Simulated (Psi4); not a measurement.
# NH3 (ammonia), step by step, part 3 of 3

Psi4 1.11.

### 6 The doublet anion: a geometry optimisation at UPBE0/def2-SVPD (density fitting) (run 5)

input.in reads:

```
memory 1600 mb

molecule mol {
  -1 2
  N     -0.069935     0.249563     0.110971
  H      0.492334    -0.303074     0.751938
  H     -0.890775    -0.303195    -0.119404
  H      0.468704     0.355492    -0.744038
  symmetry c1
}

set {
  reference uks
  geom_maxiter 50
}

E, wfn = opt("pbe0/def2-SVPD", return_wfn=True)
```

Started as:

```console
$ psi4 input.in input.out -n 1
```

input.out:

```text
Psi4 1.11 release

gradient() will perform analytic gradient computation.

   => Loading Basis Set <=

    Name: DEF2-SVPD
    Role: ORBITAL
    Keyword: BASIS

         ---------------------------------------------------------
                                   SCF
                              UKS Reference
                        1 Threads,   1525 MiB Core
         ---------------------------------------------------------

  ==> Geometry <==

    Molecular point group: c1
    Full point group: C1

    Geometry (in Angstrom), charge = -1, multiplicity = 2:

       Center              X                  Y                   Z               Mass
    ------------   -----------------  -----------------  -----------------  -----------------
         N           -0.016577612965     0.059159777338     0.026305657987    14.003074004430
         H            0.545691387035    -0.493477222662     0.667272657987     1.007825032230
         H           -0.837417612965    -0.493598222662    -0.204069342013     1.007825032230
         H            0.522061387035     0.165088777338    -0.828703342013     1.007825032230

  Running in c1 symmetry.

  Rotational constants: A =      9.92330  B =      9.92325  C =      6.25949 [cm^-1]
  Rotational constants: A = 297493.10500  B = 297491.50952  C = 187654.90884 [MHz]
  Nuclear repulsion =   11.908143186219986

  Charge       = -1
  Multiplicity = 2
  Electrons    = 11
  Nalpha       = 6
  Nbeta        = 5

  ==> Algorithm <==

  SCF Algorithm Type is DF.
  DIIS enabled.
  MOM disabled.
  Fractional occupation disabled.
  Guess Type is SAD.
  Energy threshold   = 1.00e-08
  Density threshold  = 1.00e-08
  Integral threshold = 1.00e-12

  ==> Primary Basis <==

  Basis Set: DEF2-SVPD
    Blend: DEF2-SVPD
    Number of shells: 20
    Number of basis functions: 44
    Number of Cartesian functions: 46
    Spherical Harmonics?: true
    Max angular momentum: 2

  ==> DFT Potential <==

   => LibXC <=

    Version 7.1.2

   => Composite Functional: PBE0 <=

    PBE0 Hyb-GGA Exchange-Correlation Functional

    Deriv               =              1
    GGA                 =           TRUE
    Meta                =          FALSE

    Exchange Hybrid     =           TRUE
    MP2 Hybrid          =          FALSE

   => Exchange Functionals <=

    0.7500   Perdew, Burke & Ernzerhof

   => Exact (HF) Exchange <=

    0.2500               HF

   => Correlation Functionals <=

    1.0000   Perdew, Burke & Ernzerhof

   => LibXC Density Thresholds  <==

    XC_HYB_GGA_XC_PBEH:  1.00E-15

   => Molecular Quadrature <=

    Radial Scheme          =       TREUTLER
    Pruning Scheme         =           NONE
    Nuclear Scheme         =       TREUTLER

    Blocking Scheme        =         OCTREE
    BS radius alpha        =              1
    Pruning alpha          =              1
    Radial Points          =             75
    Spherical Points       =            302
    Total Points           =          88213
    Total Blocks           =            707
    Max Points             =            256
    Max Functions          =             44
    Weights Tolerance      =       1.00E-15

   => Loading Basis Set <=

    Name: (DEF2-SVPD AUX)
    Role: JKFIT
    Keyword: DF_BASIS_SCF

  ==> Integral Setup <==

  DFHelper Memory: AOs need 0.002 GiB; user supplied 1.005 GiB.
  SCF_SUBTYPE=INCORE selected. In-core MEM_DF algorithm will be used.
  Using in-core AOs.

  ==> MemDFJK: Density-Fitted J/K Matrices <==

    J tasked:                   Yes
    K tasked:                   Yes
    wK tasked:                   No
    Memory [MiB]:              1028
    Algorithm:                 Core
    Schwarz Cutoff:           1E-12
    Mask sparsity (%):       0.0000
    Fitting Condition:        1E-10

   => Auxiliary Basis Set <=

  Basis Set: (DEF2-SVPD AUX)
    Blend: DEF2-UNIVERSAL-JKFIT
    Number of shells: 43
    Number of basis functions: 131
    Number of Cartesian functions: 153
    Spherical Harmonics?: true
    Max angular momentum: 4

  Cached 100.0% of DFT collocation blocks in 0.113 [GiB].

  Minimum eigenvalue in the overlap matrix is 1.3412720784E-03.
  Reciprocal condition number of the overlap matrix is 2.1372762386E-04.
    Using symmetric orthogonalization.

  ==> Pre-Iterations <==

  SCF Guess: Superposition of Atomic Densities via on-the-fly atomic UHF (no occupation information).

   -------------------------
    Irrep   Nso     Nmo
   -------------------------
     A         44      44
   -------------------------
    Total      44      44
   -------------------------

  ==> Iterations <==

                           Total Energy        Delta E     RMS |[F,P]|

   @DF-UKS iter SAD:   -56.07950041419802   -5.60795e+01   0.00000e+00
   @DF-UKS iter   1:   -56.08359738393027   -4.09697e-03   1.70123e-02 ADIIS/DIIS
   @DF-UKS iter   2:   -55.66047665628171    4.23121e-01   2.59505e-02 ADIIS/DIIS
   @DF-UKS iter   3:   -56.36083962645603   -7.00363e-01   8.30185e-04 ADIIS/DIIS
   @DF-UKS iter   4:   -56.36182530190359   -9.85675e-04   2.95151e-04 ADIIS/DIIS
   @DF-UKS iter   5:   -56.36195387052105   -1.28569e-04   7.38409e-05 DIIS
   @DF-UKS iter   6:   -56.36197059026041   -1.67197e-05   1.43849e-05 DIIS
   @DF-UKS iter   7:   -56.36197159671543   -1.00646e-06   2.83149e-06 DIIS
   @DF-UKS iter   8:   -56.36197163852084   -4.18054e-08   5.38017e-07 DIIS
   @DF-UKS iter   9:   -56.36197163938936   -8.68518e-10   7.01069e-08 DIIS
   @DF-UKS iter  10:   -56.36197163940371   -1.43459e-11   1.77900e-08 DIIS
   @DF-UKS iter  11:   -56.36197163940477   -1.06581e-12   2.27178e-09 DIIS
  Energy and wave function converged.

  ==> Post-Iterations <==

[... 8 lines left out ...]
   @S   Expected:                5.000000000E-01
[... 43 lines left out ...]
    One-Electron Energy =                -101.7133480582870106
[... 4 lines left out ...]
    Total Energy =                        -56.3619716394047714
[... 144 lines left out ...]
	                                 ==> Convergence Check <==
[... 137 lines left out ...]
                           Total Energy        Delta E     RMS |[F,P]|
[... 5 lines left out ...]
   @DF-UKS iter   4:   -56.36244572340601   -4.59214e-06   8.39488e-06 DIIS
[... 4 lines left out ...]
  Energy and wave function converged.
[... 12 lines left out ...]
   @S   Observed:                5.000000000E-01
[... 14 lines left out ...]
    Two-Electron Energy =                  39.4673780604418667
[... 27 lines left out ...]
 Dipole X            :         -0.3273368            0.2212576           -0.1060792
[... 91 lines left out ...]
	Measures of convergence in internal coordinates in au.
[... 95 lines left out ...]
   @DF-UKS iter   0:   -56.36086878985773   -5.63609e+01   4.26472e-04
[... 4 lines left out ...]
   @DF-UKS iter   5:   -56.36252705113438   -8.46106e-08   1.06766e-06 DIIS
[... 12 lines left out ...]
   @Spin Contamination Metric:   1.157485074E-03
[... 5 lines left out ...]
    Final Occupation by Irrep:
[... 13 lines left out ...]
    DFT Exchange-Correlation Energy =      -6.1323525393740059
[... 27 lines left out ...]
 Dipole Y            :          1.1955542           -0.8076021            0.3879521
[... 95 lines left out ...]
	   Step    Total Energy     Delta E     Max Force     RMS Force      Max Disp      RMS Disp
[... 91 lines left out ...]
   @DF-UKS iter   1:   -56.36242847319138    6.33648e-04   4.39433e-04 ADIIS/DIIS
[... 4 lines left out ...]
   @DF-UKS iter   6:   -56.36265049847907   -1.29191e-08   3.00314e-07 DIIS
[... 12 lines left out ...]
   @S^2 Expected:                7.500000000E-01
[... 11 lines left out ...]
  @DF-UKS Final Energy:   -56.36265049898418
[... 7 lines left out ...]
    Empirical Dispersion Energy =           0.0000000000000000
[... 27 lines left out ...]
 Dipole Z            :          0.5598219           -0.3757784            0.1840436
[... 96 lines left out ...]
	  Convergence Criteria     1.00e-06 *    3.00e-04 *             o    1.20e-03 *             o
[... 90 lines left out ...]
   @DF-UKS iter   2:   -56.36187966699762    3.73655e-04   9.71203e-04 ADIIS/DIIS
[... 4 lines left out ...]
   @DF-UKS iter   7:   -56.36269874431343   -1.99115e-10   7.89598e-08 DIIS
[... 12 lines left out ...]
   @S^2 Expected:                7.500000000E-01
[... 11 lines left out ...]
  @DF-UKS Final Energy:   -56.36269874432628
[... 7 lines left out ...]
    Empirical Dispersion Energy =           0.0000000000000000
[... 27 lines left out ...]
 Dipole Z            :          0.5975166           -0.3973754            0.2001412
[... 96 lines left out ...]
	  Convergence Criteria     1.00e-06 *    3.00e-04 *             o    1.20e-03 *             o
[... 90 lines left out ...]
   @DF-UKS iter   2:   -56.36265225360561    2.13582e-05   2.36007e-04 ADIIS/DIIS
[... 4 lines left out ...]
   @DF-UKS iter   7:   -56.36270091838566   -5.71276e-11   1.69106e-08 DIIS
[... 12 lines left out ...]
   @S^2 Observed:                7.511753936E-01
[... 14 lines left out ...]
    Nuclear Repulsion Energy =             11.7278400227117103
[... 4 lines left out ...]
    VV10 Nonlocal Energy =                  0.0000000000000000
[... 68 lines left out ...]
    Weights Tolerance      =       1.00E-15
[... 121 lines left out ...]
    Weights Tolerance      =       1.00E-15
[... 24 lines left out ...]
   @DF-UKS iter   3:   -56.36270099200105   -4.96704e-06   2.11349e-06 DIIS
[... 4 lines left out ...]
  Energy and wave function converged.
[... 12 lines left out ...]
   @S   Observed:                5.000000000E-01
[... 22 lines left out ...]
    Beta Virtual:

       6A      0.229496     7A      0.309717     8A      0.309717
       9A      0.378500    10A      0.378500    11A      0.381843
      12A      0.427920    13A      0.431569    14A      0.431569
[... 9 lines of this table left out ...]
      42A      3.112723    43A      3.757359    44A      3.757360

    Final Occupation by Irrep:
              A
    DOCC [     5 ]
    SOCC [     1 ]
    NA   [     6 ]
    NB   [     5 ]

  @DF-UKS Final Energy:   -56.36270102137968

   => Energetics <=

    Nuclear Repulsion Energy =             11.7277070574920348
    One-Electron Energy =                -101.3944974204703584
    Two-Electron Energy =                  39.4370332590162533
    DFT Exchange-Correlation Energy =      -6.1329439174176104
    Empirical Dispersion Energy =           0.0000000000000000
    VV10 Nonlocal Energy =                  0.0000000000000000
    Total Energy =                        -56.3627010213796780

  UHF NO Occupations:
  HONO-2 :    4  A 1.9998074
  HONO-1 :    5  A 1.9998074
  HONO-0 :    6  A 1.0000000
  LUNO+0 :    7  A 0.0001926
  LUNO+1 :    8  A 0.0001926
  LUNO+2 :    9  A 0.0001728
  LUNO+3 :   10  A 0.0000302

Computation Completed

Properties will be evaluated at   0.000000,   0.000000,   0.000000 [a0]

Properties computed using the SCF density matrix

 Multipole Moments:

 ------------------------------------------------------------------------------------
     Multipole            Electronic (a.u.)      Nuclear  (a.u.)        Total (a.u.)
 ------------------------------------------------------------------------------------

 L = 1.  Multiply by 2.5417464519 to convert [e a0] to [Debye]
 Dipole X            :         -0.3718877            0.2477136           -0.1241741
 Dipole Y            :          1.3271541           -0.8840196            0.4431345
 Dipole Z            :          0.5901208           -0.3930811            0.1970398
 Magnitude           :                                                    0.5006117

 ------------------------------------------------------------------------------------

	total time  =          3 seconds =       0.05 minutes

         ------------------------------------------------------------
                                   SCF GRAD
         ------------------------------------------------------------

  ==> Geometry <==

    Molecular point group: c1
    Full point group: C1

    Geometry (in Angstrom), charge = -1, multiplicity = 2:

       Center              X                  Y                   Z               Mass
    ------------   -----------------  -----------------  -----------------  -----------------
         N           -0.019013308181     0.067853096654     0.030171014636    14.003074004430
         H            0.554647881110    -0.532653369775     0.645462317927     1.007825032230
         H           -0.821606881117    -0.532773453994    -0.221563254477     1.007825032230
         H            0.531136563582     0.122652132242    -0.843105708680     1.007825032230

  Nuclear repulsion =   11.727707057492035

   => Molecular Quadrature <=

    Radial Scheme          =       TREUTLER
    Pruning Scheme         =           NONE
    Nuclear Scheme         =       TREUTLER

    Blocking Scheme        =         OCTREE
    BS radius alpha        =              1
    Pruning alpha          =              1
    Radial Points          =             75
    Spherical Points       =            302
    Total Points           =          88198
    Total Blocks           =            717
    Max Points             =            256
    Max Functions          =             44
    Weights Tolerance      =       1.00E-15

  -Total Gradient:
     Atom            X                  Y                   Z
    ------   -----------------  -----------------  -----------------
       1       -0.000014784082     0.000054840139     0.000024387490
       2       -0.000000897839    -0.000015488346    -0.000018605994
       3        0.000017286760    -0.000015591750    -0.000006680440
       4       -0.000001040279    -0.000024459300     0.000000527406

	total time  =          0 seconds =       0.00 minutes

    			-----------------------------------------

    			 OPTKING 3.0: for geometry optimizations

    			        with contributions from

    			-----------------------------------------

	                            ===> Fragment 1 <==

	 Z (Atomic Numbers)          Masses                          Geom
	       7.000000            14.003074         -0.03592995  0.12822377  0.05701495
	       1.000000             1.007825          1.04813259 -1.00656899  1.21974701
	       1.000000             1.007825         -1.55261199 -1.00679591 -0.41869387
	       1.000000             1.007825          1.00370264  0.23177894 -1.59323888

	 - Coordinate -           - BOHR/RAD -       - ANG/DEG -
	 R(1,2)           =         1.953175           1.033576
	 R(1,3)           =         1.953175           1.033576
	 R(1,4)           =         1.953176           1.033576
[... 5 lines of this table left out ...]
	 O(4,1,2,3)       =         1.174244          67.279246

	        --- Internal Coordinate Step in ANG or DEG, aJ/ANG or AJ/DEG ---
	-------------------------------------------------------------------------------
	           Coordinate      Previous         Force          Change          New
	           ----------      --------        ------          ------        ------
	               R(1,2)       1.03358        0.00002       -0.00003       1.03354
	               R(1,3)       1.03358        0.00002       -0.00003       1.03354
	               R(1,4)       1.03358        0.00002       -0.00003       1.03354
[... 5 lines of this table left out ...]
	           O(4,1,2,3)      67.27925       -0.00000       -0.08553      67.19372
	-------------------------------------------------------------------------------

	                                 ==> Convergence Check <==

	Measures of convergence in internal coordinates in au.

	Criteria marked as inactive (o), active & met (*), and active & unmet ( ).

	----------------------------------------------------------------------------------------------
	   Step    Total Energy     Delta E     Max Force     RMS Force      Max Disp      RMS Disp
	----------------------------------------------------------------------------------------------
	  Convergence Criteria     1.00e-06 *    3.00e-04 *             o    1.20e-03 *             o
	----------------------------------------------------------------------------------------------
	     7     -56.36270102   -1.03e-07 *    1.63e-05 *    1.05e-05 o    1.50e-03      9.67e-04 o  ~
	----------------------------------------------------------------------------------------------

Next Geometry in Ang
	Fragment 1 (Ang)

	    N  -0.0188985718   0.0674413734   0.0299879554
	    H   0.5547338578  -0.5325736530   0.6457307542
	    H  -0.8218871370  -0.5326941150  -0.2215240500
	    H   0.5312161064   0.1229047997  -0.8432302901

    Final optimized geometry and variables:
    Molecular point group: c1
    Full point group: C1

    Geometry (in Angstrom), charge = -1, multiplicity = 2:

    N           -0.019013308181     0.067853096654     0.030171014636
    H            0.554647881110    -0.532653369775     0.645462317927
    H           -0.821606881117    -0.532773453994    -0.221563254477
    H            0.531136563582     0.122652132242    -0.843105708680

    Psi4 run time: 0:00:26.84

[set-up sections that repeat, and orbital energies of the middle runs, are left out above]
```

On the terminal:

```text
Optimizer: Optimization complete!
```

Wall time 28 s (1 thread of Intel Xeon Platinum 8259CL at 2.50GHz (Skylake/Cascade Lake), shared host); peak memory 0.35 GiB.

Step by step:

```csv
step,energy from the first frame kept (eV),largest force (eV/Å)
0,0.0000,0.7968
1,-0.0129,0.3175
2,-0.0151,0.1833
3,-0.0185,0.0764
4,-0.0198,0.0374
5,-0.0198,0.0093
6,-0.0198,0.0032
```

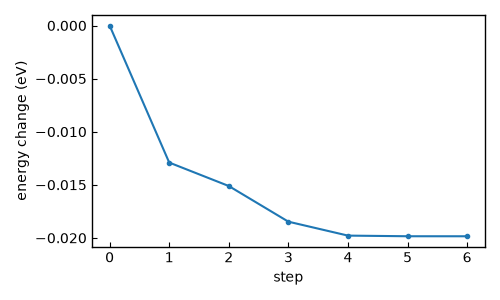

Energy along the run.

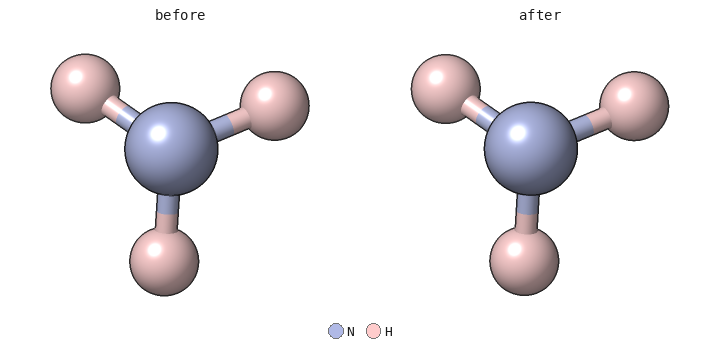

Before and after, at one scale.

After the run. Bond lengths: N1–H2 1.034 Å, N1–H3 1.034 Å, N1–H4 1.034 Å. Angles: H2–N1–H3 103.8°, H2–N1–H4 103.8°, H3–N1–H4 103.8°.

### 7 What came out

This closing draws on all 3 parts.

| quantity | value |
| --- | --- |
| run 1, PBE0/def2-SVPD: total energy at the end | -56.45349 Eh |
| run 1, PBE0/def2-SVPD: dipole moment | 1.54 D |
| run 1, PBE0/def2-SVPD: HOMO energy | -7.66 eV |
| run 1, PBE0/def2-SVPD: LUMO energy | 1.00 eV |
| run 1, PBE0/def2-SVPD: HOMO–LUMO gap | 8.66 eV |
| doublet cation, run 2: total energy | -56.05679 Eh |
| doublet cation, run 2: HOMO energy (highest over α and β) | -21.21 eV |
| doublet cation, run 2: LUMO energy (lowest over α and β) | -13.82 eV |
| doublet cation, run 2: ⟨S²⟩ | 0.753 |
| doublet cation, run 3: total energy at the end | -56.08379 Eh |
| doublet cation, run 3: HOMO energy (highest over α and β) | -19.97 eV |
| doublet cation, run 3: LUMO energy (lowest over α and β) | -12.79 eV |
| doublet cation, run 3: ⟨S²⟩ | 0.754 |
| doublet anion, run 4: total energy | -56.36197 Eh |
| doublet anion, run 4: HOMO energy (highest over α and β) | 4.09 eV |
| doublet anion, run 4: LUMO energy (lowest over α and β) | 6.22 eV |
| doublet anion, run 4: ⟨S²⟩ | 0.751 |
| doublet anion, run 5: total energy at the end | -56.36270 Eh |
| doublet anion, run 5: HOMO energy (highest over α and β) | 4.07 eV |
| doublet anion, run 5: LUMO energy (lowest over α and β) | 6.24 eV |
| doublet anion, run 5: ⟨S²⟩ | 0.751 |
| adiabatic electron affinity (to the doublet anion, no zero-point term) | -2.470 eV |
| adiabatic ionisation energy (to the doublet cation, no zero-point term) | 10.060 eV |

The adiabatic electron affinity (to the doublet anion, no zero-point term) is −2.47 eV (−57 kcal/mol). A negative value puts this state of the anion above the relaxed parent: the electron is not bound at this level, and such a value depends on the basis. The adiabatic ionisation energy (to the doublet cation, no zero-point term) is 10.06 eV (232 kcal/mol). The measured adiabatic value is 10.07 eV (NIST CCCBDB), which includes the change in zero-point energy. The optimisation (run 1, PBE0/def2-SVPD) took 2 steps and changed the energy by -0.001 eV. At PBE0/def2-SVPD: The measured dipole moment is 1.47 D (NIST CCCBDB); the computed value is 0.07 D (5 %) too high.
